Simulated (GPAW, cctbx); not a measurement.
# How far are the atoms of SnSe2 from free atoms?

Aim: compute the bonding part of the density of SnSe2, find which reflections carry it, and see how it biases an ordinary refinement.

**Measured cell.** a = 3.811 Å at 300 K, by synchrotron powder XRD, Rietveld (“The use of the Rietveld method and pairs distribution function analysis to study the pressure dependence of the trigonal SnSe2 and SnS2 structure”, 2018, arxiv:1803.05430).

The structure was built from the CdI2 structure type, with a starting volume within about 10 % of a database entry's, and then relaxed; it need not be the stable form. All numbers below are calculated, apart from the measured values cited.

### 1. Find the equilibrium geometry

The density hangs on the geometry, so cell and atoms are relaxed first, with the symmetry held. The cutoff is set higher than for the density because stress converges slowly with plane waves.

Settings: GPAW 26.7.0, PBE, 570 eV, 4×4×3 k-points (along the axes of the calculation cell), Fermi–Dirac width 0.05 eV, BFGS to 0.03 eV/Å.

```text
cell
1.0
     3.918470482    0.000000000    0.000000000
    -1.959235241    3.393494982    0.000000000
     0.000000000    0.000000000    6.253988031
Sn Se
1 2
Direct
0.000000000 0.000000000 0.000000000
0.333333333 0.666666667 0.250000000
0.666666667 0.333333333 0.750000000
```

```console
$ OMP_NUM_THREADS=1 mpirun -n 4 gpaw python run.py > gpaw.log
```

```text
BFGS:    0      -11.965226        0.150996
BFGS:    1      -11.965566        0.140999
BFGS:    2      -11.969117        0.129397
BFGS:    3      -11.970156        0.158036
...
BFGS:   10      -11.983277        0.084485
BFGS:   11      -11.984461        0.041787
BFGS:   12      -11.984981        0.008867
cell  3.8972 3.8972 6.8642  90.00 90.00 120.00
volume 90.288 A^3, largest force 0.006 eV/A, largest stress 0.05 GPa
```

After 12 steps the volume has changed by +8.6 % and the energy by -0.020 eV; the largest stress left is 0.05 GPa. It took 36 s on 4 cores of Arm Neoverse V2 (shared host), peak memory 0.85 GiB.

Relaxed structure: P-3m1 (no. 164), a = 3.8972 Å, b = 3.8972 Å, c = 6.8642 Å, α = 90.00°, β = 90.00°, γ = 120.00°.

| atom | mult. | x | y | z |
| --- | --- | --- | --- | --- |
| Sn1 | 1 | 0 | 0 | 0 |
| Se1 | 2 | 1/3 | 2/3 | 0.2298 |

The relaxed a is +2.3 % from the measured value; the calculation has no thermal expansion or zero-point motion.

### 2. The all-electron density

X-rays see the whole electron density, so the PAW density is rebuilt with its core regions. Subtracting spherical free atoms from the same code cancels the cores and leaves the deformation density Δρ, the part due to bonding.

Settings: PBE, 450 eV, 6×6×3 k-points (along the axes of the calculation cell), Fermi–Dirac width 0.05 eV; primitive cell of 3 atoms.

```console
$ OMP_NUM_THREADS=1 mpirun -n 4 gpaw python run.py > gpaw.log
```

```text
|iter:   1|       0s |  -12.262393 | +0.04 |       |
|iter:   2|       0s |  -12.206778 | -2.01 | -1.22 |
|iter:   3|       0s |  -12.026773 | -1.90 | -1.26 |
...
|iter:   7|       1s |  -12.020727c| -5.55 | -3.33 |
|iter:   8|       1s |  -12.020730c| -6.52 | -3.92 |
|iter:   9|       2s |  -12.020730c| -7.58c| -4.62c|
```

```text
grid (40, 40, 70)  electrons 118.000  moved by bonding 0.617 e
deformation density beyond 0.5 A of the nuclei: max 0.098, min -0.072 e/A^3
atom        x       y       z   Voronoi charge  moment
Sn1    0.0000  0.0000  0.0000      0.282       0.00
Se2    0.3333  0.6667  0.2298     -0.141       0.00
Se3    0.6667  0.3333  0.7702     -0.141       0.00
mean inner potential of superposed free atoms 13.435 V
total magnetic moment 0.000 muB
```

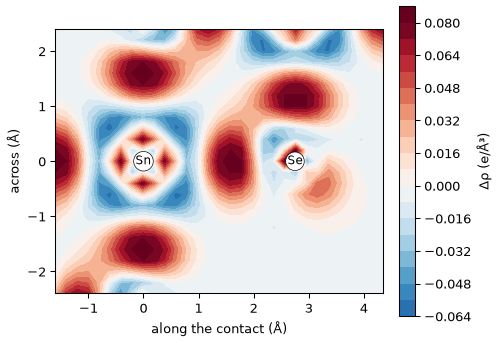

Deformation density in a plane through the shortest contact of the Sn atom at the origin; red gains electrons, blue loses them.

Se gains most (-0.14 e) and Sn loses most (+0.28 e), as electronegativity suggests. Such charges fall far short of formal ones, since overlapping free atoms already put density on their neighbours. Along the shortest contact from the Sn atom at the map's origin, Sn–Se at 2.75 Å, Δρ is +0.08 e/Å³ at the midpoint and highest, +0.10, 1.59 Å from Sn (points within 0.5 Å of a nucleus left out): a modest build-up. Point values carry grid noise of about 0.01 e/Å³. The run needed 9 iterations, 5.3 s.

### 3. Structure factors

The Fourier components of Δρ, added to those of the free atoms, give the static X-ray structure factors; the Mott–Bethe relation turns them into the Fourier components V of the potential that fast electrons feel.

```text
static structure factors of the conventional cell: F in electrons, V (Mott-Bethe) in volts
   h  k  l      d  |F| table  |F| free   |F| DFT   change   |V| free  |V| DFT  change %
   0  0  1  6.8642    56.127    56.128    56.121   -0.007     5.950    5.968      0.3
   0  0  2  3.4321    13.283    13.290    13.451    0.161     1.511    1.414     -6.4
   1  0  0  3.3751    14.165    14.168    13.997   -0.170     1.060    1.158      9.3
   1  0  1  3.0288    10.151    10.175    10.453    0.278     1.186    1.057    -10.9
   1  0 -1  3.0288    87.710    87.751    87.863    0.112     7.617    7.565     -0.7
   1  0  2  2.4064    54.032    54.036    53.888   -0.149     4.136    4.180      1.1
   1  0 -2  2.4064    77.222    77.241    77.270    0.029     6.018    6.009     -0.1
   0  0  3  2.2881    19.740    19.722    19.522   -0.200     1.324    1.378      4.0
   1  1  0  1.9486    86.631    86.596    86.498   -0.098     6.053    6.072      0.3
   1  0  3  1.8939    85.208    85.163    85.009   -0.154     5.854    5.882      0.5
   1  0 -3  1.8939     6.410     6.410     6.479    0.069     0.286    0.274     -4.4
   1  1  1  1.8745    42.732    42.710    42.624   -0.086     2.837    2.853      0.5
   0  0  4  1.7161    76.438    76.367    76.170   -0.197     4.939    4.969      0.6
   1  1  2  1.6945    10.364    10.327    10.246   -0.080     0.800    0.812      1.5
```

The largest X-ray change is +0.28 e on 101, 2.7 % of |F|. For electrons V goes as (Z − F)/g², so a change of F counts against Z − F, which is small at low angle and wherever the atoms' terms cancel: |V| of 101 moves by -10.9 % (1.19 to 1.06 V) against +2.7 % in |F|. The last three rows still change by up to 0.20 e; the table stops while the angles are still low. The tabulated Hartree–Fock atoms differ from the free DFT atoms by up to 0.07 e, so the choice of reference atom matters too.

### 4. Which functional?

The same geometry is run with other functionals, to see whether the bonding signal is larger than the spread between approximations. Free atoms are LDA for LDA and PBE otherwise, meta-GGAs and hybrids keep PBE cores; hybrids take a coarser mesh, so PBE is repeated on it.

```csv
run,ΔF 101 (e),ΔF 003 (e),ΔF 100 (e),q(Se) (e),moved (e),time
PBE,+0.278,-0.200,-0.170,-0.141,0.617,5.3 s
LDA,+0.252,-0.205,-0.154,-0.131,0.565,5.1 s
revPBE,+0.288,-0.193,-0.178,-0.147,0.659,5.3 s
r2SCAN,+0.314,-0.213,-0.199,-0.170,0.696,11 s
HSE06 3×3×2,+0.328,-0.211,-0.205,-0.174,0.744,3.4 min
PBE 3×3×2,+0.309,-0.200,-0.185,-0.149,0.666,4 s
PBE 300 eV,+0.277,-0.199,-0.171,-0.139,0.642,4.2 s
PBE 650 eV,+0.277,-0.200,-0.170,-0.140,0.619,7.9 s
PBE 3×3×2,+0.309,-0.200,-0.185,-0.149,0.666,4.1 s
PBE 1×1×1 (unsound),+0.590,-0.196,-0.346,-0.263,1.427,3.4 s
```

At the base's settings ΔF(101) spans +0.252 to +0.314 e, a spread of 22 % of the PBE value; over the three listed reflections the spread is at most 26 %, so the sign holds and the size hangs on the functional. Like for like on the coarse mesh, ΔF(101) goes from +0.309 e (PBE) to +0.328 e (HSE06), at 50 times the time; the mesh alone moves PBE by +0.031 e. The run marked unsound (k-mesh far too coarse) misses ΔF(101) by 0.312 e. The hybrid runs use crystal symmetry and a single coarse mesh, with no separate check of either. Times are from shared hosts.

### 5. Refining ordinary atoms against data with bonding

Routine crystallography fits spherical atoms. To see the bias, intensities are simulated from tabulated atoms plus the DFT change ΔF, so that bonding alone can misfit (3044 reflections of the full sphere, merged to the counts below, to 0.5 Å, 1.5 % proportional noise plus counting noise, assumed isotropic U as listed, Δρ smeared by the mean U) and refined with cctbx over different ranges.

| range | data | R1 | GooF | U Sn1 (true 0.004) | U Se1 (true 0.0046) | largest shift (Å) | Δρ max, min (e/Å³) |
| --- | --- | --- | --- | --- | --- | --- | --- |
| all data | 333 | 0.0036 | 1.00 | 0.0040 | 0.0046 | 0.0000 | 0.24, -0.26 |
| low resolution, d > 0.84 | 83 | 0.0029 | 1.09 | 0.0040 | 0.0046 | 0.0001 | 0.10, -0.18 |
| high order, d < 0.75 | 222 | 0.0042 | 0.96 | 0.0040 | 0.0046 | 0.0000 | 0.19, -0.20 |
| occupancies free, d > 0.7 | 134 | 0.0031 | 1.05 | 0.0040 | 0.0046 | 0.0000 | 0.16, -0.22 |

With all data GooF is 1.00, so at this noise the bonding hardly shows; the top residual peak, near noise level, lies 2.10 Å from Se and 2.31 Å from Sn. No U is off by more than 3 s.u. at low resolution. With Sn1 held at 1 and the scale free, the other occupancies refine to Se1 0.999(0.001), within three s.u. of full.

### 6. Answer

Bonding moves 0.62 e in the primitive cell of SnSe2 and changes the structure factors of the conventional cell in the table above by at most 0.28 e (101, 2.7 %). The shortest bond, Sn–Se, has Δρ = +0.08 e/Å³ at its midpoint. At the base's settings ΔF(101) spans +0.252 to +0.314 e, a spread of 22 % of the PBE value; over the three listed reflections the spread is at most 26 %, so the sign holds and the size hangs on the functional. With all data GooF is 1.00, so at this noise the bonding hardly shows. Limits: static density, frozen cores, no spin–orbit coupling.

[Outputs are excerpts: Python notices, other lines and further rows are left out; steps that failed or that the build refused (PBEsol, TPSS) are not shown.]

[Logs are printed without paths, hosts, clocks, repeated set-up lines and the standing remarks that a program may print on its own settings, such as how far it seeks lower states.]
